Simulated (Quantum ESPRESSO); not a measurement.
# Angle-resolved view of monolayer GaS, part 5 of 8

How far below the vacuum do the levels of monolayer GaS lie, and where along the normal do they sit?

Quantum ESPRESSO 7.5; DFT, PBEsol, plane waves, ultrasoft GBRV pseudopotentials, scalar-relativistic (the session's first sound run).

So far. Step 2 (The crystal that the slab is cut from: self-consistent …): At this level the gap is 1.47 eV on the k-mesh of the self-consistent run, which can miss the band edges.

### 6. Self-consistent run

The self-consistent run comes first.

The input, scf.in:

```
&control
  calculation = 'scf'
  prefix = 'pes'
  outdir = './tmp'
  pseudo_dir = './pp'
  tprnfor = .true.
/
&system
  ibrav = 0
  nat = 4
  ntyp = 2
  ecutwfc = 40.0
  ecutrho = 200.0
  occupations = 'smearing'
  nbnd = 33
  smearing = 'fd'
  degauss = 0.00147
/
&electrons
  conv_thr = 2.4e-08
  mixing_beta = 0.3
  electron_maxstep = 120
  mixing_mode = 'local-TF'
/
ATOMIC_SPECIES
S 32.0600 s_pbesol_v1.4.uspp.F.UPF
Ga 69.7230 ga_pbesol_v1.4.uspp.F.UPF
CELL_PARAMETERS angstrom
 3.584999900 0.000000000 0.000000000
 -1.792499950 3.104699540 0.000000000
 0.000000000 0.000000000 19.650001070
ATOMIC_POSITIONS crystal
S 0.666666670 0.333333330 0.616359100
Ga 0.333333330 0.666666670 0.561676100
Ga 0.333333330 0.666666670 0.438323900
S 0.666666670 0.333333330 0.383640900
K_POINTS automatic
12 12 1 0 0 0
```

Started as:

```
OMP_NUM_THREADS=1 mpirun -n 4 pw.x -nk 4 -in scf.in > scf.out
```

The log of the run:

```text
[banner, memory and clock lines left out]
Program PWSCF v.7.5 starts

          URL

     Message from routine setup:
     using ibrav=0 with symmetry is DISCOURAGED, use correct ibrav instead

     G-vector sticks info

     bravais-lattice index     =            0
     lattice parameter (alat)  =       6.7747  a.u.
     unit-cell volume          =    1475.9373 (a.u.)^3
     number of atoms/cell      =            4
     number of atomic types    =            2
     number of electrons       =        50.00
     number of Kohn-Sham states=           33
     kinetic-energy cutoff     =      40.0000  Ry
     charge density cutoff     =     200.0000  Ry
     scf convergence threshold =      2.4E-08
     mixing beta               =       0.3000
     number of iterations used =            8  local-TF  mixing
     Exchange-correlation= SLA  PW   PSX  PSC
                           (   1   4  10   8   0   0   0)

     celldm(1)=   6.774668  celldm(2)=   0.000000  celldm(3)=   0.000000
     celldm(4)=   0.000000  celldm(5)=   0.000000  celldm(6)=   0.000000

     crystal axes: (cart. coord. in units of alat)
               a(1) = (   1.000000   0.000000   0.000000 )
               a(2) = (  -0.500000   0.866025   0.000000 )
               a(3) = (   0.000000   0.000000   5.481172 )

     reciprocal axes: (cart. coord. in units 2 pi/alat)
               b(1) = (  1.000000  0.577351 -0.000000 )
               b(2) = (  0.000000  1.154701  0.000000 )
               b(3) = (  0.000000 -0.000000  0.182443 )

     PseudoPot. # 1 for S  read from file:
     ./pp/s_pbesol_v1.4.uspp.F.UPF
     Pseudo is Ultrasoft + core correction, Zval =  6.0
     Generated by new atomic code, or converted to UPF format
     Using radial grid of  907 points,  6 beta functions with:
                l(1) =   0
                l(2) =   0
                l(3) =   1
                l(4) =   1
                l(5) =   2
                l(6) =   2
     Q(r) pseudized with  8 coefficients,  rinner =    1.300   1.300   1.300
                                                       1.300   1.300

     PseudoPot. # 2 for Ga read from file:
     ./pp/ga_pbesol_v1.4.uspp.F.UPF
     Pseudo is Ultrasoft + core correction, Zval = 19.0
     Generated by new atomic code, or converted to UPF format
     Using radial grid of  871 points,  6 beta functions with:
                l(1) =   0
                l(2) =   0
                l(3) =   1
                l(4) =   1
                l(5) =   2
                l(6) =   2
     Q(r) pseudized with  8 coefficients,  rinner =    1.250   1.250   1.250
                                                       1.250   1.250

     atomic species   valence    mass     pseudopotential
     S                 6.00    32.06000     S ( 1.00)
     Ga               19.00    69.72300     Ga( 1.00)

     12 Sym. Ops. (no inversion) found

   Cartesian axes

     site n.     atom                  positions (alat units)
         1        S      tau(   1) = (   0.5000000   0.2886750   3.3783702  )
         2        Ga     tau(   2) = (  -0.0000000   0.5773500   3.0786433  )
         3        Ga     tau(   3) = (  -0.0000000   0.5773500   2.4025287  )
         4        S      tau(   4) = (   0.5000000   0.2886750   2.1028018  )

     number of k points=    19  Fermi-Dirac smearing, width (Ry)=  0.0015
                       cart. coord. in units 2pi/alat
        k(    1) = (   0.0000000   0.0000000   0.0000000), wk =   0.0138889
        k(    2) = (   0.0000000   0.0962251   0.0000000), wk =   0.0833333
        k(    3) = (   0.0000000   0.1924502   0.0000000), wk =   0.0833333
        k(    4) = (   0.0000000   0.2886753   0.0000000), wk =   0.0833333
        k(    5) = (   0.0000000   0.3849004   0.0000000), wk =   0.0833333
        k(    6) = (   0.0000000   0.4811254   0.0000000), wk =   0.0833333
        k(    7) = (   0.0000000  -0.5773505   0.0000000), wk =   0.0416667
        k(    8) = (   0.0833333   0.1443376   0.0000000), wk =   0.0833333
        k(    9) = (   0.0833333   0.2405627   0.0000000), wk =   0.1666667
        k(   10) = (   0.0833333   0.3367878   0.0000000), wk =   0.1666667
        k(   11) = (   0.0833333   0.4330129   0.0000000), wk =   0.1666667
        k(   12) = (   0.0833333   0.5292380   0.0000000), wk =   0.1666667
        k(   13) = (   0.1666667   0.2886753   0.0000000), wk =   0.0833333
        k(   14) = (   0.1666667   0.3849004   0.0000000), wk =   0.1666667
        k(   15) = (   0.1666667   0.4811254   0.0000000), wk =   0.1666667
        k(   16) = (   0.1666667   0.5773505   0.0000000), wk =   0.0833333
        k(   17) = (   0.2500000   0.4330129   0.0000000), wk =   0.0833333
        k(   18) = (   0.2500000   0.5292380   0.0000000), wk =   0.1666667
        k(   19) = (   0.3333333   0.5773505   0.0000000), wk =   0.0277778

     Dense  grid:    70463 G-vectors     FFT dimensions: (  32,  32, 180)

     Smooth grid:    50603 G-vectors     FFT dimensions: (  27,  27, 150)

     Initial potential from superposition of free atoms

     starting charge      47.9999, renormalised to      50.0000

     negative rho (up, down):  2.330E-03 0.000E+00
     Starting wfcs are   32 randomized atomic wfcs +    1 random wfcs

     per-process dynamical memory:    69.1 Mb

     Self-consistent Calculation

     iteration #  1     ecut=    40.00 Ry     beta= 0.30
     Davidson diagonalization with overlap
     ethr =  1.00E-02,  avg # of iterations =  8.1

     negative rho (up, down):  3.766E-03 0.000E+00

     total energy              =    -878.53735593 Ry
     estimated scf accuracy    <       9.53413269 Ry

     iteration #  2     ecut=    40.00 Ry     beta= 0.30
     Davidson diagonalization with overlap
     ethr =  1.00E-02,  avg # of iterations =  1.5

     negative rho (up, down):  7.520E-03 0.000E+00

     total energy              =    -877.90270394 Ry
     estimated scf accuracy    <       2.72967100 Ry

     iteration #  3     ecut=    40.00 Ry     beta= 0.30
     Davidson diagonalization with overlap
     ethr =  5.46E-03,  avg # of iterations =  2.0

     negative rho (up, down):  1.565E-02 0.000E+00

     total energy              =    -878.11189153 Ry
     estimated scf accuracy    <       0.28768469 Ry

     iteration #  4     ecut=    40.00 Ry     beta= 0.30
     Davidson diagonalization with overlap
     ethr =  5.75E-04,  avg # of iterations =  4.3

     negative rho (up, down):  2.114E-02 0.000E+00

     total energy              =    -878.15437402 Ry
     estimated scf accuracy    <       0.14199290 Ry

     iteration #  5     ecut=    40.00 Ry     beta= 0.30
[...]
total energy              =    -878.19729465 Ry
     estimated scf accuracy    <       0.00491093 Ry

     iteration #  8     ecut=    40.00 Ry     beta= 0.30
     Davidson diagonalization with overlap
     ethr =  9.82E-06,  avg # of iterations =  3.6

     negative rho (up, down):  1.461E-02 0.000E+00

     total energy              =    -878.19460628 Ry
     estimated scf accuracy    <       0.00360392 Ry

     iteration #  9     ecut=    40.00 Ry     beta= 0.30
     Davidson diagonalization with overlap
     ethr =  7.21E-06,  avg # of iterations =  7.7

     negative rho (up, down):  9.657E-03 0.000E+00

     total energy              =    -878.19529112 Ry
     estimated scf accuracy    <       0.00054201 Ry

     iteration # 10     ecut=    40.00 Ry     beta= 0.30
     Davidson diagonalization with overlap
     ethr =  1.08E-06,  avg # of iterations =  8.6

     negative rho (up, down):  2.797E-03 0.000E+00

     total energy              =    -878.19445686 Ry
     estimated scf accuracy    <       0.00218516 Ry

     iteration # 11     ecut=    40.00 Ry     beta= 0.30
     Davidson diagonalization with overlap
     ethr =  1.08E-06,  avg # of iterations =  9.6

     negative rho (up, down):  1.490E-03 0.000E+00

     total energy              =    -878.19519620 Ry
     estimated scf accuracy    <       0.00046021 Ry

     iteration # 12     ecut=    40.00 Ry     beta= 0.30
     Davidson diagonalization with overlap
     ethr =  9.20E-07,  avg # of iterations =  8.9

     negative rho (up, down):  4.594E-04 0.000E+00

     total energy              =    -878.19520613 Ry
     estimated scf accuracy    <       0.00004519 Ry

     iteration # 13     ecut=    40.00 Ry     beta= 0.30
     Davidson diagonalization with overlap
     ethr =  9.04E-08,  avg # of iterations =  7.8

     negative rho (up, down):  3.786E-04 0.000E+00

     total energy              =    -878.19522144 Ry
     estimated scf accuracy    <       0.00000687 Ry

     iteration # 14     ecut=    40.00 Ry     beta= 0.30
     Davidson diagonalization with overlap
     ethr =  1.37E-08,  avg # of iterations =  3.9

     negative rho (up, down):  3.509E-04 0.000E+00

     total energy              =    -878.19522282 Ry
     estimated scf accuracy    <       0.00000067 Ry

     iteration # 15     ecut=    40.00 Ry     beta= 0.30
     Davidson diagonalization with overlap
     ethr =  1.35E-09,  avg # of iterations =  3.8

     negative rho (up, down):  3.498E-04 0.000E+00

     total energy              =    -878.19522280 Ry
     estimated scf accuracy    <       0.00000101 Ry

     iteration # 16     ecut=    40.00 Ry     beta= 0.30
     Davidson diagonalization with overlap
     ethr =  1.35E-09,  avg # of iterations =  2.0

     negative rho (up, down):  3.448E-04 0.000E+00

     total energy              =    -878.19522310 Ry
     estimated scf accuracy    <       0.00000004 Ry

     iteration # 17     ecut=    40.00 Ry     beta= 0.30
     Davidson diagonalization with overlap
     ethr =  7.29E-11,  avg # of iterations =  2.1

     negative rho (up, down):  3.390E-04 0.000E+00

     End of self-consistent calculation

          k = 0.0000 0.0000 0.0000 (  6279 PWs)   bands (ev):

   -94.7486 -94.7486 -94.7471 -94.7471 -94.7138 -94.6973 -15.5933 -15.4337
   -15.4337 -15.3670 -15.3670 -15.3456 -15.3456 -15.3146 -15.1864 -15.1864
   -14.7893 -14.4279  -7.4349  -4.6443  -2.2297  -2.2297  -2.1235  -2.1235
    -1.4360   1.2093   2.1936   3.9348   3.9348   4.4660   4.5547   5.1631
     5.5114

          k = 0.0000 0.0962 0.0000 (  6261 PWs)   bands (ev):

   -94.7486 -94.7486 -94.7471 -94.7471 -94.7138 -94.6972 -15.5979 -15.4590
   -15.4318 -15.4294 -15.3625 -15.3477 -15.3432 -15.2689 -15.1869 -15.1782
   -14.6861 -14.3478  -7.3819  -4.6370  -2.7545  -2.6192  -2.3462  -2.2260
    -1.3638   1.6301   2.5845   3.5987   4.0791   4.5821   4.5866   5.0083
     5.6059

          k = 0.0000 0.1925 0.0000 (  6270 PWs)   bands (ev):

   -94.7487 -94.7486 -94.7474 -94.7472 -94.7138 -94.6971 -15.6189 -15.5062
   -15.4957 -15.4274 -15.3538 -15.3501 -15.3355 -15.2431 -15.1882 -15.1493
   -14.4138 -14.1182  -7.2583  -4.7651  -3.7522  -3.4418  -2.6362  -2.4843
    -1.3276   2.2006   2.4440   3.8614   4.3861   4.4065   4.8742   5.1021
     5.8298

          k = 0.0000 0.2887 0.0000 (  6306 PWs)   bands (ev):

   -94.7488 -94.7487 -94.7476 -94.7473 -94.7139 -94.6972 -15.6578 -15.5691
   -15.5098 -15.4239 -15.3622 -15.3332 -15.3225 -15.2409 -15.1899 -15.1145
   -14.0261 -13.7728  -7.2176  -5.4725  -4.6156  -3.6765  -2.9825  -2.7969
    -1.4362   1.7587   2.1951   4.1651   4.2217   4.6059   5.3735   5.3902
     6.2702

          k = 0.0000 0.3849 0.0000 (  6308 PWs)   bands (ev):

[...]
6.8550

          k = 0.0000 0.4811 0.0000 (  6334 PWs)   bands (ev):

[...]
7.4846

          k = 0.0000-0.5774 0.0000 (  6350 PWs)   bands (ev):

[...]
7.7031

          k = 0.0833 0.1443 0.0000 (  6273 PWs)   bands (ev):

[...]
5.7713

          k = 0.0833 0.2406 0.0000 (  6293 PWs)   bands (ev):

[...]
5.7549

          k = 0.0833 0.3368 0.0000 (  6301 PWs)   bands (ev):

[...]
6.6769

          k = 0.0833 0.4330 0.0000 (  6309 PWs)   bands (ev):

[...]
6.8468

          k = 0.0833 0.5292 0.0000 (  6330 PWs)   bands (ev):

[...]
7.4573

          k = 0.1667 0.2887 0.0000 (  6297 PWs)   bands (ev):

[...]
6.0124

          k = 0.1667 0.3849 0.0000 (  6297 PWs)   bands (ev):

[...]
6.6473

          k = 0.1667 0.4811 0.0000 (  6303 PWs)   bands (ev):

[...]
7.0806

          k = 0.1667 0.5774 0.0000 (  6334 PWs)   bands (ev):

[...]
8.0746

          k = 0.2500 0.4330 0.0000 (  6297 PWs)   bands (ev):

[...]
6.8443

          k = 0.2500 0.5292 0.0000 (  6317 PWs)   bands (ev):

   -94.7490 -94.7488 -94.7477 -94.7475 -94.7140 -94.6972 -15.7249 -15.6528
   -15.5059 -15.4415 -15.3569 -15.3127 -15.3081 -15.2306 -15.2072 -15.0625
   -12.8307 -12.7071  -8.0423  -7.1527  -5.3667  -4.9329  -3.8240  -2.9795
    -2.5706   1.4870   2.5417   3.6095   4.5402   5.3464   6.1897   7.2344
     7.4170

          k = 0.3333 0.5774 0.0000 (  6333 PWs)   bands (ev):

   -94.7490 -94.7489 -94.7477 -94.7477 -94.7140 -94.6971 -15.7259 -15.6553
   -15.5053 -15.4446 -15.3519 -15.3174 -15.3080 -15.2244 -15.2131 -15.0611
   -12.7458 -12.6332  -8.0498  -7.1546  -5.6249  -5.2041  -3.6001  -2.9253
    -2.7413   1.3215   2.6319   3.6575   4.4421   5.9563   6.7918   7.3664
     7.3843

     the Fermi energy is     0.2102 ev

!    total energy              =    -878.19522307 Ry
     estimated scf accuracy    <       0.00000001 Ry
     smearing contrib. (-TS)   =       0.00000000 Ry
     internal energy E=F+TS    =    -878.19522307 Ry

     The total energy is F=E-TS. E is the sum of the following terms:
     one-electron contribution =   -3282.64646589 Ry
     hartree contribution      =    1643.48311415 Ry
     xc contribution           =    -112.72781167 Ry
     ewald contribution        =     873.69594034 Ry

     convergence has been achieved in  17 iterations

     negative rho (up, down):  3.390E-04 0.000E+00

     Forces acting on atoms (cartesian axes, Ry/au):

     atom    1 type  1   force =    -0.00000000   -0.00000000    0.00212094
     atom    2 type  2   force =     0.00000000    0.00000000    0.00116185
     atom    3 type  2   force =     0.00000000    0.00000000   -0.00116185
     atom    4 type  1   force =    -0.00000000   -0.00000000   -0.00212094

     Total force =     0.003420     Total SCF correction =     0.000686
     SCF correction compared to forces is large: reduce conv_thr to get better values

     XML data file, charge density, pseudopotentials, collected wavefunctions

                                        0.00s GPU  (     451 calls)
```

Elapsed: 30 s, on 4 MPI ranks of Intel Xeon 6975P-C (Granite Rapids), shared host.

This step gave:

- free energy: -11948.4547 eV
- Fermi energy: 0.2102 eV
- gap on the k-mesh: 2.404 eV

### 7. Planar potential and vacuum level

pp.x writes the bare plus Hartree potential and average.x takes its planar mean, whose flat part in the vacuum is the vacuum level.

The input, pp.in:

```
&inputpp
  prefix = 'pes'
  outdir = './tmp'
  filplot = 'v.dat'
  plot_num = 11
/
```

The input, average.in:

```
1
v.dat
1.0
400
3
3.779
```

Started as:

```
OMP_NUM_THREADS=1 pp.x -in pp.in > pp.out
OMP_NUM_THREADS=1 average.x < average.in > average.out
```

The log of the run:

```text
[banner, memory and clock lines left out]
Program POST-PROC v.7.5 starts

          URL

     ./tmp/pes.save/

     IMPORTANT: XC functional enforced from input :
     Exchange-correlation= PBESOL
                           (   1   4  10   8   0   0   0)
     Any further DFT definition will be discarded
     Please, verify this is what you really want

     G-vector sticks info

     negative rho (up, down):  3.390E-04 0.000E+00

     Calling punch_plot, plot_num =  11
     Writing data to file  v.dat
     Message from routine chdens:
     namelist plot not found or invalid, exiting
```

Wall time 3.1 s (1 MPI rank).

This step gave:

* ionisation potential, upper face: 6.222 eV
* upper vacuum level less the lowest empty level (Kohn–Sham affinity): 3.818 eV
* ionisation potential, lower face: 6.222 eV

From the valence-band maximum. The planar mean, electrostatic potential by z:

```csv
z (Å),"planar mean, electrostatic potential (eV)"
0,6.22
1,6.22
2,6.22
3,6.22
4,6.22
5,6.21
6,5.88
7,-1.38
8,-9.05
9,-5.05
10,2.52
11,-8.26
12,-10.8
13,3.57
14,6.11
15,6.22
16,6.22
17,6.22
18,6.22
19,6.22
```

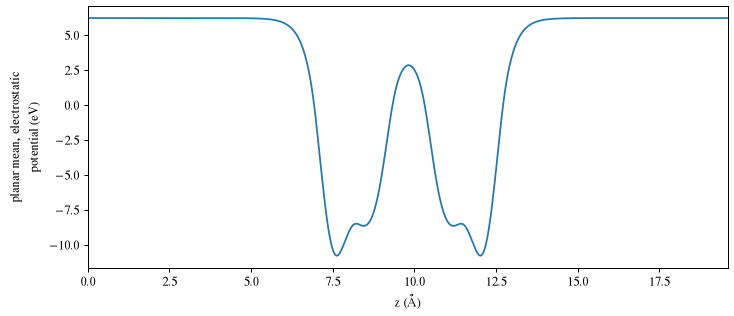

Planar mean, electrostatic potential, plotted against z.

[end of part 5 of 8]

[Logs are printed without paths, hosts, clocks, repeated set-up lines and the standing remarks that a program may print on its own settings, such as how far it seeks lower states.]

[Hosts, paths, dates, database ids (printed as entryN), source tags and the programs' standing remarks are cut or masked in the printed files.]

[Maps of the electrostatic potential energy from the unnamed code leave out the sawtooth potential of an applied field or a dipole correction, so their vacuum need not be flat; work functions include it.]
